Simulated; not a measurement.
# The complex V_O-Si_P in AlPO4 (P3_121) at charge +1, part 2 of 2

Wanted: the geometry of V_O-Si_P at charge +1 in AlPO4 (P3_121), and the states that it brings. We take a cell of 72 host atoms with 1 site emptied and Si put on another atom's site.

Plane-wave PAW DFT, PBEsol; relaxation and single points of a defect supercell at fixed charge in a uniform background.

So far: Starting point; Relaxing the atoms, PBEsol.

## 2. Relaxing the atoms, PBEsol (continued)

Level of this step: plane-wave PAW DFT, PBEsol; relaxation of all atoms of a defect supercell at fixed charge in a uniform background.

The steps of the relaxation:

| step | energy less that of the first step (eV) | largest force component (eV/Å) |
| --- | --- | --- |
| 1 | 0.0000 | 5.0900 |
| 2 | -1.0252 | 2.6496 |
| 3 | -1.7623 | 0.5549 |
| 4 | -1.8085 | 0.2666 |
| 5 | -1.7827 | 0.3096 |
| 6 | -1.8359 | 0.0936 |
| 7 | -1.8399 | 0.0763 |
| 8 | -1.8404 | 0.0293 |
| 9 | -1.8407 | 0.0290 |
| 10 | -1.8407 | 0.0167 |

Relaxation step 5 was tried and not accepted.

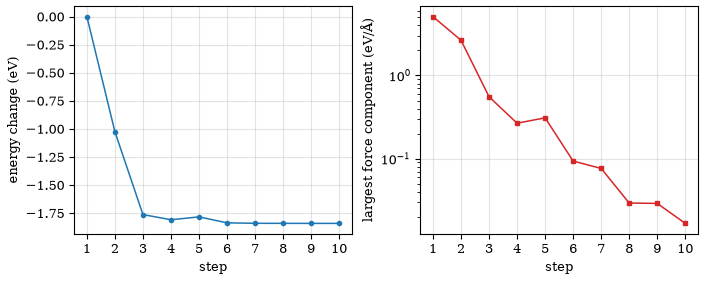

Energy and largest force along the relaxation.

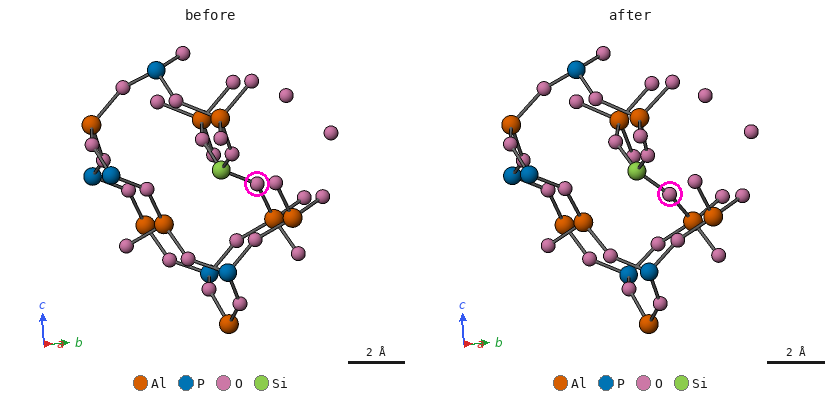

Before and after: the atoms that start within 5 Å of the centre. O62, which moves most, is ringed if it is among them. Bonds to atoms that aren't drawn are left out.

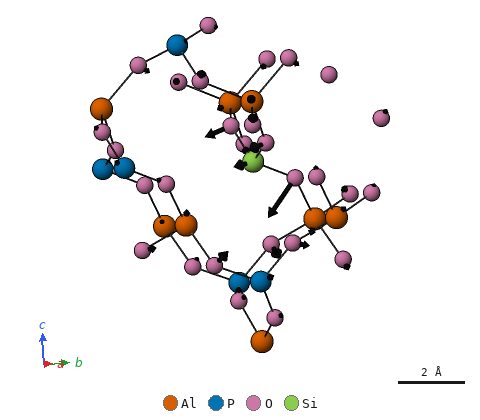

Displacements in the relaxation from the typed sites near the centre, exaggerated, the mean shift taken out; the longest in the cell stands for 0.46 Å. Bonds to atoms that aren't drawn are left out.

The atoms that moved most (Å, from the sites as typed, ahead of the random displacement, the mean shift of all atoms taken out):

| atom | dx | dy | dz | length |
| --- | --- | --- | --- | --- |
| O62 | 0.052 | -0.280 | -0.361 | 0.460 |
| O71 | -0.037 | -0.218 | -0.083 | 0.236 |
| O64 | 0.148 | -0.161 | -0.051 | 0.225 |
| O69 | -0.134 | 0.081 | -0.118 | 0.196 |
| O65 | -0.073 | 0.123 | 0.107 | 0.178 |
| Si60 | 0.077 | -0.149 | -0.030 | 0.171 |
| O36 | 0.130 | -0.008 | 0.078 | 0.151 |
| O33 | -0.028 | -0.085 | -0.084 | 0.122 |

The largest force component ends at 0.0167 eV/Å, within the tolerance of 0.02 eV/Å. The energy fell by 1.84 eV, counted from the randomly displaced start.

Neighbours of the ideal centre at the end:

| atom | distance (Å) |
| --- | --- |
| Si60 | 0.646 |
| O62 | 1.672 |
| O71 | 1.884 |
| O64 | 1.971 |
| Al55 | 2.376 |
| O44 | 3.197 |
| Al37 | 3.225 |
| O65 | 3.253 |

## 3. Levels and charges at this geometry

Defect states can disperse in a cell of this size, so the energy is taken again at a 2×2×2 shifted mesh, on the relaxed structure. This run also reports how far each state near the gap is spread, and the spin density at the nuclei.

The sampling is now a 2×2×2 shifted mesh.

File qp1_M2.point/input.yaml:

```yaml
crystal:
  checkpoint: "../qp1_M2.relax_smeared.run"
  host: checkpoint
total_charge: 1
basis:
  ecutwfc: 420
  xc_grid: 2
hamiltonian:
  xc: pbesol
kpoints:
  mp_grid: { grid: [2, 2, 2], shift: [0.5, 0.5, 0.5] }
magnetization:
  spin_polarized: true
  initial_magnetization: 2
  spin_locking: { lock_magnetization: hard }
scf:
  occupations: { method: fermi_dirac, width: 0.01 }
  max_iter: 100
output:
  forces: true
  eigenvalues: true
  charged_corrections:
    epsilon: [2.41, 2.41, 2.45]
    static_epsilon: 4.71
    defect_position: [0.737653, 0.706985, 0.448648]
  eigenstates: { localisation: true }
  populations: true
  efg: {}
checkpoint:
  read: "../qp1_M2.relax_smeared.run"
  write: "../qp1_M2.point.run"
  compress: false
  write_wavefunctions: false
  write_every: 100000
```

Run with:

```bash
> dft run input.yaml --threads 4 --pin off --max-ram 6594MiB --backend cpu --events-out ev --progress --plain --runs-dir out
```

Numbers of over 12 decimals in the logs are rounded to 6 here.

The program printed:

```text
[...]
crystal.checkpoint: the structure is that of <dir>, a `relax` run, at its step 10: its result, under pbesol at a charge of 1 e; 71 atoms read, 0 with a starting moment; crystal.structure_sha256 for this input is
[...]
Crystal: 71 atoms, lattice volume = 946.487 Å³
Basis set: ecut = 420 eV, 18493 PW (Γ), exchange–correlation on 144×144×150 points (8 copies of the dense FFT grid, shifted against one another)
Bands: 260, of which v1, the nominal top of the filled ones, is band 188 counted from 1 (187 counted from 0)
Symmetry: 1 space group operations
[...]
k-points: 4 of 8 (time reversal used)
[...]
Stability of the state it starts from, as read at its close in the collinear treatment: not read negative (Ritz values of 1 − χ₀K, real part plus size of imaginary part, from 0.99 to 1.1, by its mixing steps under no symmetry); [...]
Starting moments: Σ|m| = 2 μB on 71 of 71 sites; this step starts from the density that it was given
[...]
iter 1 solved again at ethr=5.56e-6 eV; its pass at ethr=3.10e-3 eV (dr2=2.09e-2 eV) is discarded
[...]
SCF iter  14: F=-41485.633498 eV  HF=-41485.633498 eV  |F-HF|=1.24e-10  |Δ(HF+E_count)|=   1.56e-9  Δρ=3.24e-7 (↑1.91e-7 ↓3.24e-7)  dr2=2.04e-9  dr2_m=2.10e-10  M=2.000 μB ∫|m|=2.098 μB  ethr=3.37e-12  ⟨swp⟩=2.1  Hψ=3442  notcnv=0
SCF 1 converged in 14 iterations: F = -41485.633498 eV  dr2 = 2.04e-9
[...]
SCF converged after 14 iterations
[...]
Magnetization: 2.0000 μB (189.0000 up, 187.0000 down)
Absolute magnetization: 2.1029 μB (∫|ρ↑−ρ↓|, with the PAW one-centre terms)
[...]
Per-site moments (μB) at R_I (Å): [(-7.781332138429608e-5, 0.715779), (2.5431382134368944e-6, 0.718720), (-6.877878127634733e-5, 0.720677), [... 68 left out ...]
Free energy (F): -41485.633498 eV
[...]
Internal energy: -41485.627221 eV  (E = F + TS)
E sigma→0 (E₀):  -41485.630360 eV
Entropy (-TS):   -0.006277 eV (-0.088 meV/atom)
Fermi energy:    2.575294 (↑ 5.628863, ↓ 1.889149) eV
[...]
--- Forces (eV/Å), atoms counted from 1 ---
  atom   1  Al     0.03107524    -0.00798457     0.01241509
  atom   2  Al    -0.02046957    -0.01281453    -0.00514148
  [... 31 atoms left out ...]
  atom  34  O     -0.00035717    -0.00419970     0.01204911
  [... 2 atoms left out ...]
  atom  37  Al    -0.03254568    -0.01398771     0.00121634
  [... 6 atoms left out ...]
  atom  44  O      0.02530766    -0.01483402     0.01666737
  [... 10 atoms left out ...]
  atom  55  Al    -0.03286766    -0.01345184    -0.00283116
  atom  56  Al    -0.00592076     0.00582796     0.01133950
  [... 3 atoms left out ...]
  atom  60  Si     0.06189625    -0.02998958    -0.04682568
  [... 1 atom left out ...]
  atom  62  O      0.01057057     0.00828033     0.02348943
  [... 1 atom left out ...]
  atom  64  O      0.00503910     0.01554596    -0.03033181
  atom  65  O      0.00300208     0.01208510    -0.02226299
  [... 5 atoms left out ...]
  atom  71  O     -0.04948868    -0.00190092     0.01577751
  max |Σ_I F_I| component: 2.44e-5 eV/Å
--- PAW observables at the nuclei: V_zz in 10²¹ V/m², potentials from the cell's mean, atoms counted from 1 ---
  [... 66 lines on atoms farther from the defect left out ...]
  atom  34  O  V_zz =   +10.246476   η = 0.1577   by run symmetry: allowed
            electrostatic potential = -618.283706 V   contact ρ = 2140.713263 e/Å³   contact ρ_s (e/Å³): all electrons -0.000801, valence +0.011116
  [... 4 lines on atoms farther from the defect left out ...]
  atom  37  Al V_zz =    -1.011289   η = 0.5560   by run symmetry: allowed
[...]
atom  44  O  V_zz =   +10.720114   η = 0.0815   by run symmetry: allowed
[...]
atom  55  Al V_zz =    +3.639655   η = 0.3269   by run symmetry: allowed
[...]
atom  56  Al V_zz =    -0.988777   η = 0.5844   by run symmetry: allowed
[...]
atom  60  Si V_zz =    +6.068261   η = 0.1296   by run symmetry: allowed
[...]
atom  62  O  V_zz =    +6.243766   η = 0.3643   by run symmetry: allowed
[...]
atom  64  O  V_zz =    +5.939471   η = 0.3193   by run symmetry: allowed
[...]
atom  65  O  V_zz =   +10.423626   η = 0.2143   by run symmetry: allowed
[...]
atom  71  O  V_zz =    +6.144909   η = 0.3160   by run symmetry: allowed
[...]
--- Charged-cell corrections in eV (Makov–Payne, q = +1.000 e, ε = [2.410, 2.410, 2.450] of the electrons, 4.710 with the ions) ---
[...]
E_corr1          = +0.857489  (monopole, q²α_M/2ε̄L, of the cell on which ε is isotropic)
  F Makov-Payne    = n/a  (the rows are of the electrons' constant alone; dft place-levels tells what screens the charge)
[...]
--- Band table (eV; the first three rows and the last of 8) ---
[...]
[... further k-points left out ...]
--- Löwdin populations: 71 sites ---
  site symbol       q [e]    m [muB]
     0     Al      1.5953    -0.0013
     1     Al      1.5970     0.0004
  [... 31 atoms left out ...]
    33      O      6.7789     0.0084
  [... 2 atoms left out ...]
    36     Al      1.6001    -0.0001
  [... 6 atoms left out ...]
    43      O      6.7784     0.0267
  [... 10 atoms left out ...]
    54     Al      1.7774     0.3501
    55     Al      1.6033     0.0053
  [... 3 atoms left out ...]
    59     Si      2.4789     0.2746
  [... 1 atom left out ...]
    61      O      6.7460     0.1665
  [... 1 atom left out ...]
    63      O      6.7536     0.1537
    64      O      6.7752     0.0334
  [... 5 atoms left out ...]
    70      O      6.7558     0.1335
  spilling = 0.014401 (of n_electrons = 376.000000)
```

It took 3.6 min on 4 threads of Arm Neoverse V1, shared host; peak memory 4.8 GiB; 13 min of CPU time.

Under PBEsol at a 2×2×2 shifted mesh the largest force component on this structure is 0.09 eV/Å.

States next to the filling edge at the first k-point, on the run's own zero (eigenstates.tsv). The participation number counts the atoms that a state is spread over, of 71; bands count from 0.

| spin | band | energy (eV) | occupation | participation | largest share on | share |
| --- | --- | --- | --- | --- | --- | --- |
| down | 181 | 1.704 | 1.00 | 37.1 | O28 | 0.05 |
| down | 182 | 1.756 | 1.00 | 39.5 | O46 | 0.05 |
| down | 183 | 1.781 | 1.00 | 31.4 | O35 | 0.06 |
| down | 184 | 1.814 | 1.00 | 30.8 | O70 | 0.07 |
| down | 185 | 1.841 | 0.99 | 33.4 | O14 | 0.07 |
| down | 186 | 1.873 | 0.83 | 30.7 | O17 | 0.06 |
| down | 187 | 1.912 | 0.09 | 21.5 | O62 | 0.11 |
| down | 188 | 4.746 | 0.00 | 5.0 | Si60 | 0.31 |
| down | 189 | 8.384 | 0.00 | 64.3 | Al55 | 0.03 |
| down | 190 | 8.949 | 0.00 | 51.7 | Al55 | 0.04 |
| down | 191 | 9.060 | 0.00 | 49.0 | O66 | 0.04 |
| up | 183 | 1.748 | 1.00 | 31.6 | O7 | 0.06 |
| up | 184 | 1.761 | 1.00 | 31.2 | O68 | 0.07 |
| up | 185 | 1.793 | 1.00 | 29.1 | O46 | 0.06 |
| up | 186 | 1.819 | 1.00 | 35.9 | O14 | 0.06 |
| up | 187 | 1.833 | 1.00 | 30.0 | O13 | 0.08 |
| up | 188 | 3.248 | 1.00 | 5.6 | Si60 | 0.28 |
| up | 189 | 8.271 | 0.00 | 43.5 | Al55 | 0.08 |
| up | 190 | 8.796 | 0.00 | 26.9 | Al55 | 0.12 |
| up | 191 | 8.945 | 0.00 | 41.4 | Al55 | 0.06 |
| up | 192 | 9.065 | 0.00 | 26.0 | Al55 | 0.13 |
| up | 193 | 9.297 | 0.00 | 51.8 | O12 | 0.04 |

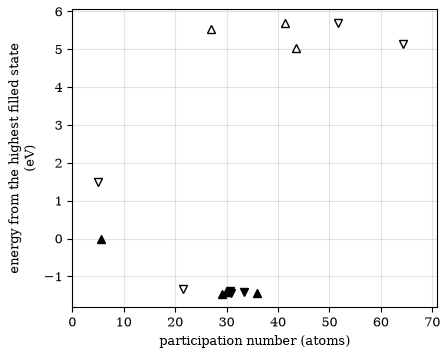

States next to the filling edge at the first k-point: energy against spread. Filled marks are occupied, open marks empty; triangles up and down are the spins.

Löwdin populations of the atoms near the centre, and their excess over far atoms of the same element, which can also hold differences between inequivalent host sites (the log counts sites from 0):

| atom | distance from the centre (Å) | electrons | excess |
| --- | --- | --- | --- |
| Si60 | 0.65 | 2.479 | - |
| O62 | 1.67 | 6.746 | -0.029 |
| O71 | 1.88 | 6.756 | -0.019 |
| O64 | 1.97 | 6.754 | -0.022 |
| Al55 | 2.38 | 1.777 | 0.181 |
| O44 | 3.20 | 6.778 | 0.003 |
| Al37 | 3.23 | 1.600 | 0.003 |
| O65 | 3.25 | 6.775 | 0.000 |

The largest moments in the atoms' spheres: O62 0.12, O64 0.11, O71 0.10, O69 0.05, O67 0.04, O53 0.03 μB.

Contact couplings A = (2/3) μ0 ge μB gN μN ρs / (2S h), for each element's most abundant magnetic isotope:

| atom | isotope | distance from the centre (Å) | contact spin density (e/Å³) | A (MHz) |
| --- | --- | --- | --- | --- |
| Al55 | 27Al | 2.38 | 2.34 | 201.8 |
| Si60 | 29Si | 0.65 | 1.97 | -130.0 |
| O64 | 17O | 1.97 | 0.535 | -24.0 |
| O71 | 17O | 1.88 | 0.486 | -21.8 |
| O44 | 17O | 3.20 | 0.441 | -19.8 |
| O62 | 17O | 1.67 | 0.414 | -18.6 |
| O52 | 17O | 3.55 | 0.289 | -13.0 |
| P42 | 31P | 4.63 | 0.0904 | 12.1 |
| O65 | 17O | 3.25 | 0.203 | -9.1 |
| P41 | 31P | 5.07 | 0.0565 | 7.6 |

From the caveats of place-levels on the PBEsol run of this state at a 2×2×2 shifted mesh, each cut to its opening words:

- charge +1 (2 μB): how wide its charge is, is not read beside other atoms or cores, and a band state would take no correction
- charge +1 (2 μB): its displacements don't fall off away from the defect: farther atoms stand 0.057 Å off the host's places
- charge +1 (2 μB): its moments are held at its close (magnetization.spin_locking), by a field of 0.680 eV a Bohr magneton, and its energy and levels are of the state that this [...]

## 4. Results

```yaml
charge: +1
total_moment: 2.00 μB, locked in the input
energy_over_the_lowest_state_of_this_charge_uncorrected: 3.72 eV
energy_gained_in_the_first_finished_relaxation_of_this_state_as_set_up: 1.84 eV, from the randomly displaced start
largest_displacement_from_the_ideal_sites: 0.46 Å
atoms_nearest_to_the_centre: Si 0.65, O 1.67, O 1.88, O 1.97, Al 2.38, O 3.20, Al 3.23, O 3.25 Å
correction_by_place_levels_image_charge_and_alignment_pbesol: 0.16 eV
states_at_the_filling_edge: filled in part
```

At charge +1 the cell relaxes by 1.84 eV from its start (a figure that depends in part on that start) in its first finished relaxation; after the last one (PBEsol) atoms stand up to 0.46 Å from the ideal sites. place-levels (PBEsol) holds charge +1 at 0 μB (lowest) and 2 μB (3.76 eV over the lowest), and puts (+2/+1) at 0.00 eV (with band filling) and (+1/0) at 3.53 eV (no change of the lowest state) above the valence top, with a gap of 5.66 eV. Another run of this charge, with another spin or start, lies 3.72 eV lower under PBEsol at a 2×2×2 shifted mesh, so this is not the ground state. The energy fell by 1.841 eV from the randomly displaced start; against the sites as typed, O62 ends farthest off, by 0.46 Å, once the mean shift is taken out. Under PBEsol at a 2×2×2 shifted mesh, some levels at the filling edge are filled in part, under a smearing of 0.01 eV. Fixed occupations did not converge here, and a width of 0.01 eV did. Keep in mind: PBEsol makes the gap too small and tends to spread out bound carriers.

[Logs are printed without paths, hosts, clocks, repeated set-up lines and the standing remarks that a program may print on its own settings, such as how far it seeks lower states.]

[Hosts, paths, dates, database ids (printed as entryN), source tags and the programs' standing remarks are cut or masked in the printed files.]

[A defect's name tells the site on which it was built; relaxed atoms can leave that site.]

[For some hosts the program warned that the k-mesh of the response run may be too coarse for force constants and the static dielectric constant; such warnings are not shown here.]
